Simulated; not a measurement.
**MnV: trial inputs**

Aim: change settings of a sound input for MnV at random, sound and unsound, see how each run ends, and step back from each failure until it runs.

Method: DFT PBE, scalar-relativistic, plane waves, PAW for the reference; the trials change it, as their inputs show.

4 further runs of the same task are left out: 1 for a known fault of the program, 1 that didn't finish, 2 set aside as unsound or not needed.

## 1. The structure to begin with

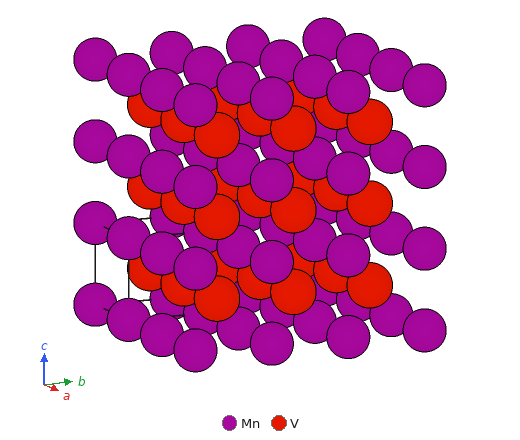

Start, viewed slightly off an axis; manganese purple, vanadium red. 3×3×3 cells are drawn. Atoms on the faces are drawn again on the opposite ones.

Coordinates:

```
Mn V
1.0
     2.90000    0.00000    0.00000
     0.00000    2.90000    0.00000
     0.00000    0.00000    2.90000
Mn V
1 1
Direct
  0.00000 0.00000 0.00000
  0.50000 0.50000 0.50000
```

Source of the structure: the Crystallography Open Database. It is taken as it stands there.

## 2. The reference input

Input file input.yaml:

```yaml
crystal:
  lattice:
    - [2.9, 0.0, 0.0]
    - [0.0, 2.9, 0.0]
    - [0.0, 0.0, 2.9]
  atoms:
    - { symbol: Mn, position: [0.0, 0.0, 0.0], spin: 4.0 }
    - { symbol: V, position: [0.5, 0.5, 0.5], spin: 2.0 }
basis:
  ecutwfc: 420
kpoints:
  mp_grid: { grid: [6, 6, 6] }
hamiltonian:
  xc: pbe
scf:
  occupations: { method: gaussian, width: 0.1 }
  lower_state_search: "off"
output:
  forces: true
  stress: true
  eigenvalues: true
  populations: true
magnetization:
  spin_polarized: true
```

It was run beforehand and gave: -3405.9093 eV/atom at zero smearing, pressure -6.48 GPa, largest force 0.000 eV/Å, no gap on the mesh, in 25 SCF cycles and 4 s.

Settings here are deliberately varied, not converged. Energies are extrapolated to zero smearing. Many trials also carry a cap on SCF cycles, which stays when other changes are undone.

## 3. Trial 1

Input file input.yaml:

```yaml
crystal:
  lattice:
    - [2.9, 0.0, 0.0]
    - [0.0, 2.9, 0.0]
    - [0.0, 0.0, 2.9]
  atoms:
    - { symbol: Mn, position: [0.0, 0.0, 0.0] }
    - { symbol: V, position: [0.5, 0.5, 0.5] }
basis:
  ecutwfc: 420
kpoints:
  mp_grid: { grid: [6, 6, 6] }
hamiltonian:
  xc: pbesol
scf:
  occupations: { method: gaussian, width: 0.1 }
  mixing: { beta: 0.25, preconditioner: none, q_tf: 0.53 }
  max_iter: 300
output:
  forces: true
  stress: true
  eigenvalues: true
```

Launch:

```bash
$ dft run input.yaml --threads 1 --pin off --max-ram 1331MiB --backend cpu --events-out ev --progress --plain --runs-dir out
```

Log:

```text
Error: inconsistent input (scf.mixing.q_tf, scf.mixing.preconditioner): is only consumed by preconditioner: auto | kerker | kerker_dos | resta | local_kerker
```

Run time: 0.01 s. Hardware: 1 thread, shared host; peak memory 0.05 GiB.

The program refuses the input.

## 4. Trial 1, with the mixing set back

Changes to input.yaml since step 3:

```diff
@@ -16,3 +16,2 @@
   occupations: { method: gaussian, width: 0.1 }
-  mixing: { beta: 0.25, preconditioner: none, q_tf: 0.53 }
   max_iter: 300
```

Launch:

```bash
$ dft run input.yaml --threads 1 --pin off --max-ram 1331MiB --backend cpu --events-out ev --progress --plain --runs-dir out
```

Log, cut to the lines that bear on the results:

```text
Warning: RAYON_NUM_THREADS=1 ignored (pool sized by the plan → 1); use --threads N
[...]
Pseudopotentials: kind: paw
Pseudopotential: Mn, paw, valence charge 15, recommended cutoff 420 eV (normal), Mn.paw
Pseudopotential: V, paw, valence charge 13, recommended cutoff 420 eV (normal), V.paw
Functional definition: PBEsol
[...]
Crystal: 2 atoms, lattice volume = 24.389 Å³
Basis set: ecut = 420 eV, 461 PW (Γ), exchange–correlation on 40×40×40 points (8 copies of the dense FFT grid, shifted against one another)
Bands: 18, of which v1, the nominal top of the filled ones, is band 14 counted from 1 (13 counted from 0)
Symmetry: 48 space group operations
Space group: Pm-3m (ITA 221), of the structure as read, at distance tolerance 2.9e-5 Å
k-points: 20 of 216
[...]
SCF iter   1: F=—  HF=-6754.625111 eV  |F-HF|=—  |Δ(HF+E_count)|=         —  Δρ=1.65e-2  dr2=4.25e-2  ethr=1.77e-3  ⟨swp⟩=3.6  Hψ=1281  notcnv=0
[...]
SCF iter   6: F=-6754.615116 eV  HF=-6754.615116 eV  |F-HF|=2.74e-10  |Δ(HF+E_count)|=  5.34e-10  Δρ=1.31e-6  dr2=3.10e-10  ethr=3.85e-11  ⟨swp⟩=2.1  Hψ=1158  notcnv=0
[...]
SCF converged after 6 iterations
Free energy (F): -6754.615116 eV
[...]
E sigma→0 (E₀):  -6754.614457 eV
Entropy (-TS):   -0.001319 eV (-0.659 meV/atom)
Fermi energy:    18.164996 eV
[...]
--- Forces (eV/Å), atoms counted from 1 ---
  atom   1  Mn    -0.00000000     0.00000000    -0.00000000
  atom   2  V      0.00000000    -0.00000000     0.00000000
[...]
--- Stress (GPa, compression-positive) ---
      -14.921302       0.000000       0.000000
        0.000000     -14.921302       0.000000
        0.000000       0.000000     -14.921302
  P = ⅓ Tr σ = -14.9213 GPa (-149.213 kbar)
--- Band table (eV; the first three rows and the last of 20) ---
  k-point 0: bands = ["-60.7138", "-45.9143", "-29.5568", "-29.5568", "-29.5568", "-19.7322", "-19.7322", "-19.7322", "10.5168", "14.1761", "14.1761", "17.3340", "17.3340", "17.3340", "19.3350", "19.3350", "20.7775", "20.7775"]
[...]
```

It took 1.2 s on 1 thread of an Arm CPU, shared host; peak memory 0.27 GiB.

The run converges in 6 SCF iterations on 20 irreducible k-points: pressure -14.92 GPa, no gap on the mesh.

## 5. Results

```
trial                                  keys drawn  first outcome    set back  last run, energy against the reference (per atom)  its CPU time
    1  the SCF limits, the mixing, the functional        refused  the mixing                                                n/a         1.1 s
```

The drawn input failed at first. Energies (at zero smearing) are compared only where functional, U, dispersion, potentials, charge, fields and number of atoms are the reference's. The inputs are trials, many of them unsound on purpose. Their numbers show the effect of the settings and aren't properties of the material.
